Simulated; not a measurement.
# Relaxation around N on the O site in Al₂O₃

N on the O site in Al₂O₃, a crystal with space group R3̄c: neutral, in a supercell of 80 atoms whose total spin moment was set to 1 μB. The atoms were relaxed with PBE.

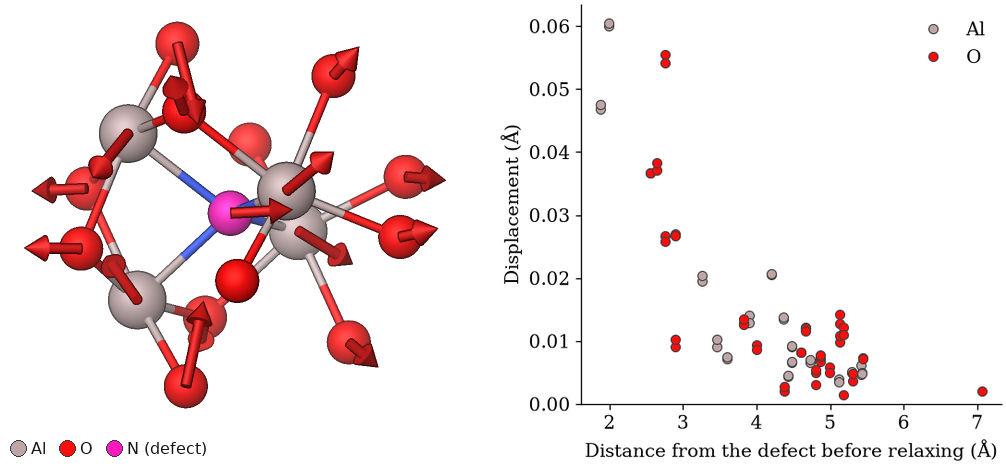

Left: the surroundings of the defect before relaxing, with arrows 25 times as long as the displacements. Right: how far each other atom moves.

The nearest neighbours of the N atom are four Al. Their distance from it grows from 1.93 to 1.96 Å on average. Most of their motion is sideways. The largest displacement of another atom is 0.06 Å; beyond 4.8 Å, half the shortest distance between a defect and its periodic image, no atom moves by more than 0.02 Å.

The run (relaxation of atoms, PBE, spin-polarised, Al32NO47, 80 atoms, k-mesh 1×1×1, cutoff 420 eV) took 59 s on 4 threads of Arm Neoverse V1, shared host.
